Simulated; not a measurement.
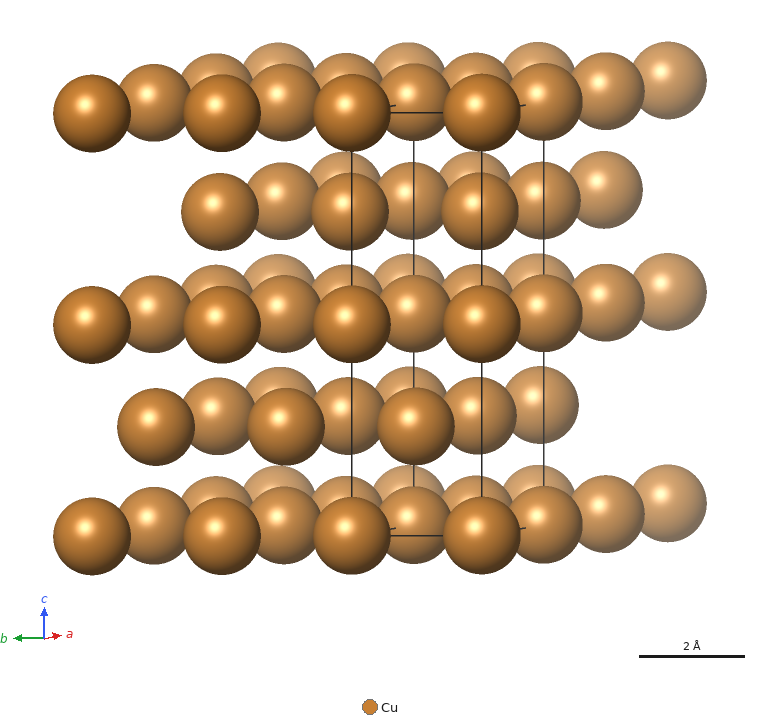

Figure 1. The structure as given in the input (spheres-only view of the cell of the calculation, repeated 3 × 3 × 1, seen at an oblique angle).

## Run report: Cu, single-point calculation

- system: Cu (P6₃/mmc, 4 atoms in the cell)
- method: DFT, PBE, plane waves, PAW, no spin polarisation

The structure derives from a Materials Project entry.

The input:
```yaml
crystal:
  lattice:
    - [2.4940435992, 0.0, 0.0]
    - [-1.2470217996, 2.159905115, 0.0]
    - [0.0, 0.0, 8.1513747049]
  atoms:
    - { symbol: Cu, position: [0.0, 0.0, 0.0] }
    - { symbol: Cu, position: [0.3333333333, 0.6666666667, 0.25] }
    - { symbol: Cu, position: [0.0, 0.0, 0.5] }
    - { symbol: Cu, position: [0.6666666667, 0.3333333333, 0.75] }
basis:
  ecutwfc: "700 eV"
kpoints:
  mp_grid: { grid: [18, 18, 6] }
hamiltonian:
  xc: pbe
scf:
  occupations: { method: gaussian, width: 0.3 }
output:
  forces: true
  eigenvalues: true
  stress: true
```

Machine: 1 thread of Arm Neoverse V2, 24 GiB of memory available, shared host.

Command:
```bash
dft run input.yaml --threads 1 --pin off --max-ram 2560MiB --backend cpu --events-out ev --progress --plain --runs-dir out
```

What the program printed:
```
Engine: dft, aarch64-unknown-linux-gnu
Pseudopotentials: kind: paw
Pseudopotential: Cu, paw, valence charge 19, recommended cutoff 420 eV (normal), Cu.paw
Functional definition: PBE
  parameter kappa = 0.804
  parameter beta = 0.06672455060314922
  exchange = pbe_x(kappa = kappa, mu = beta*pi^2/3)
  correlation = pbe_c(beta = beta)
Crystal: 4 atoms, lattice volume = 43.911 Å³
Basis set: ecut = 700 eV, 1907 PW (Γ), exchange–correlation on 48×48×144 points (8 copies of the dense FFT grid, shifted against one another)
Bands: 46, of which v1, the nominal top of the filled ones, is band 38 counted from 1 (37 counted from 0)
Symmetry: 24 space group operations
Space group: P63/mmc (ITA 194), of the structure as read, at distance tolerance 3.5e-5 Å
k-points: 148 of 1944
Non-local potential: Cu, projectors of the file, l = 0: 3, l = 1: 2, l = 2: 3, l = 3: 1
PAW form: soft (Blöchl's): semilocal exchange-correlation on the pseudo side does not see the compensation charge
PAW one-centre angular grid: Cu, 590 points (default); XC on 64 Gauss nodes
Initial density: superposition of atomic densities (neutral atoms: chi_scale 0, normalization atom), corrected by the library's trained network
Initial wavefunctions: pseudopotential atomic-orbital guess
Functional: x = pbe(κ = 0.804, μ = 0.2195149727645171), c = pbe(β = 0.06672455060314922)
SCF iter   1: F=—  HF=-26500.553273 eV  |F-HF|=—  |Δ(HF+E_count)|=         —  Δρ=1.68e-3  dr2=7.38e-4  ethr=1.77e-3  ⟨swp⟩=4.3  Hψ=20690  notcnv=0  defer=7
preconditioner: auto → Kerker (q_TF=auto, 2.990 Å⁻¹)  [metal: Δε(μ)=0.019 eV  Ē_g=11.475 eV  σ=0.300 eV  W_gap=0.04  n_scr=12 (ndim 8)  ℏωp=37.2 eV  f_vac=0.000  D(μ)=1.27/eV (n_scr^D=4)]
SCF iter   2: F=—  HF=-26500.553828 eV  |F-HF|=—  |Δ(HF+E_count)|=   5.54e-4  Δρ=1.26e-3  dr2=4.37e-4  ethr=9.70e-7  ⟨swp⟩=3.1  Hψ=16545  notcnv=0  defer=7
SCF iter   3: F=—  HF=-26500.553826 eV  |F-HF|=—  |Δ(HF+E_count)|=   1.82e-6  Δρ=5.84e-4  dr2=1.04e-4  ethr=5.75e-7  ⟨swp⟩=2.0  Hψ=9055  notcnv=0  defer=7
SCF iter   4: F=—  HF=-26500.553795 eV  |F-HF|=—  |Δ(HF+E_count)|=   3.08e-5  Δρ=1.27e-4  dr2=6.82e-6  ethr=1.37e-7  ⟨swp⟩=2.0  Hψ=9751  notcnv=0  defer=7
SCF iter   5: F=—  HF=-26500.553848 eV  |F-HF|=—  |Δ(HF+E_count)|=   5.36e-5  Δρ=5.46e-5  dr2=1.88e-6  ethr=8.97e-9  ⟨swp⟩=2.0  Hψ=10174  notcnv=0  defer=7
SCF iter   6: F=—  HF=-26500.553848 eV  |F-HF|=—  |Δ(HF+E_count)|=   1.83e-7  Δρ=1.22e-5  dr2=1.08e-7  ethr=2.48e-9  ⟨swp⟩=1.7  Hψ=7597  notcnv=0  defer=7
SCF iter   7: F=-26500.553848 eV  HF=-26500.553848 eV  |F-HF|=4.66e-8  |Δ(HF+E_count)|=   1.35e-8  Δρ=9.33e-6  dr2=3.43e-8  ethr=1.32e-10  ⟨swp⟩=7.0  Hψ=24525  notcnv=0
SCF 1 converged in 7 iterations: F = -26500.553848 eV  dr2 = 3.43e-8
  greatest PAW one-centre occupation: 1.000 electrons in one spin orbital (limit 2), on the Cu atom at site 2 (counted from 0), in its partial waves of l = 0
SCF converged after 7 iterations
Free energy (F): -26500.553848 eV
Harris-Foulkes:  -26500.553848 eV  (|F-HF|=4.66e-8)
Internal energy: -26500.496833 eV  (E = F + TS)
E sigma→0 (E₀):  -26500.525341 eV
Entropy (-TS):   -0.057015 eV (-14.254 meV/atom)
Fermi energy:    18.400833 eV
--- Per-component energies (eV) ---
  E_band       = -1329.346649
  E_kinetic    = 1203.491270
  E_local      = -15661.077301  (includes V_loc(G=0)·N_el)
  E_nonlocal   = 1558.847421
  E_hartree    = 6919.891329
  E_xc         = -360.983782
  E_vxc        = -466.055320  (∫ρ·V_xc dr)
  E_paw        = -6649.789029  (= ΣΔE_a)
  E_vpaw       = -1804.327842  (= ΣTr[D̂ρ^β])
  E_aug_tail   = 0.000292  (compensation charges beyond the density's cutoff)
  E_ewald      = -13510.877033
  E_smearing   = -0.057015  (= −TS)
  E_closure    = -0.000000  (closes the sum)
  Σ components = -26500.553848   (vs F -26500.553848, Δ=0.00e0)
--- Forces (eV/Å), atoms counted from 1 ---
  atom   1  Cu     0.00000000     0.00000000     0.00000000
  atom   2  Cu     0.00000000     0.00000000    -0.00000000
  atom   3  Cu     0.00000000    -0.00000000     0.00000000
  atom   4  Cu     0.00000000    -0.00000000     0.00000000
  max |Σ_I F_I| component: 2.11e-28 eV/Å
--- Stress (GPa, compression-positive) ---
       14.862035      -0.000000       0.000000
        0.000000      14.862035       0.000000
        0.000000       0.000000      15.065925
  P = ⅓ Tr σ = 14.9300 GPa (149.300 kbar)
--- Band table (eV; the first three rows and the last of 148) ---
  k-point 0: bands = ["-94.3670", "-94.3598", "-94.3541", "-94.3468", "-51.7997", "-51.7311", "-51.7262", "-51.6800", "-51.6800", "-51.6721", "-51.6721", "-51.6659", "-51.6659", "-51.6580", "-51.6580", "-51.6571", "8.4143", "10.6394", "10.6442", "12.8740", "14.8628", "14.8701", "15.1287", "15.1287", "15.1425", "15.1425", "15.1540", "15.3398", "15.3398", "15.3774", "15.3774", "15.9183", "15.9183", "16.1896", "16.1896", "16.3736", "16.3736", "16.6926", "16.6926", "17.1206", "22.5259", "31.4208", "31.4210", "40.1661", "40.8819", "41.2728"]
  k-point 1: bands = ["-94.3667", "-94.3607", "-94.3531", "-94.3471", "-51.7973", "-51.7473", "-51.7101", "-51.6797", "-51.6797", "-51.6732", "-51.6732", "-51.6649", "-51.6649", "-51.6596", "-51.6584", "-51.6584", "8.4812", "10.0083", "11.3099", "12.8358", "14.8952", "14.9171", "15.1383", "15.1383", "15.1391", "15.1536", "15.1536", "15.3237", "15.3237", "15.3603", "15.3603", "15.9382", "15.9382", "16.1653", "16.1653", "16.4069", "16.4069", "16.6762", "16.6762", "16.8200", "22.9909", "29.3858", "33.5455", "40.2053", "40.7601", "41.3243"]
  k-point 2: bands = ["-94.3658", "-94.3626", "-94.3513", "-94.3480", "-51.7902", "-51.7643", "-51.6929", "-51.6787", "-51.6787", "-51.6752", "-51.6752", "-51.6667", "-51.6629", "-51.6629", "-51.6594", "-51.6594", "8.6804", "9.4552", "11.9335", "12.7005", "14.9603", "15.0966", "15.1159", "15.1648", "15.1648", "15.1817", "15.1817", "15.2879", "15.2879", "15.3180", "15.3180", "15.9883", "15.9883", "16.1132", "16.1132", "16.1707", "16.4793", "16.4793", "16.6294", "16.6294", "24.1531", "27.4656", "35.7350", "40.0146", "40.3192", "40.8146"]
  k-point 147: bands = ["-94.3452", "-94.3452", "-94.3394", "-94.3394", "-51.7698", "-51.7698", "-51.7606", "-51.7606", "-51.7486", "-51.7486", "-51.7372", "-51.7372", "-51.6979", "-51.6979", "-51.6947", "-51.6947", "13.9761", "13.9761", "14.0795", "14.0795", "14.1432", "14.1432", "14.2645", "14.2645", "14.8994", "14.8994", "14.9198", "14.9198", "15.7533", "15.7533", "16.0949", "16.0949", "16.5838", "16.5838", "16.6847", "16.6847", "21.8933", "21.8933", "22.2609", "22.2609", "22.7630", "22.7630", "25.9178", "25.9178", "27.2737", "27.2737"]
```

Key numbers:

| quantity | value |
| --- | --- |
| outcome | converged |
| space group (tolerance 0.01 Å) | P6₃/mmc (194) |
| electrons treated | 76 |
| free energy | −26500.5538 eV |
| Fermi energy | 18.401 eV |
| gap on the k-point mesh | none (metallic) |
| pressure | 14.93 GPa |
| largest force (length of the vector) | under 0.001 eV/Å |
| wall time | 22 s |
| peak memory | 0.7 GiB |

Remarks:

Settings chosen away from the usual ones: scf.occupations.width set to 0.3 (from 0.1); basis.ecutwfc set to 700 eV (from 420). These settings are looser than, or depart from, a standard set-up, so the numbers are not reference values for this system.
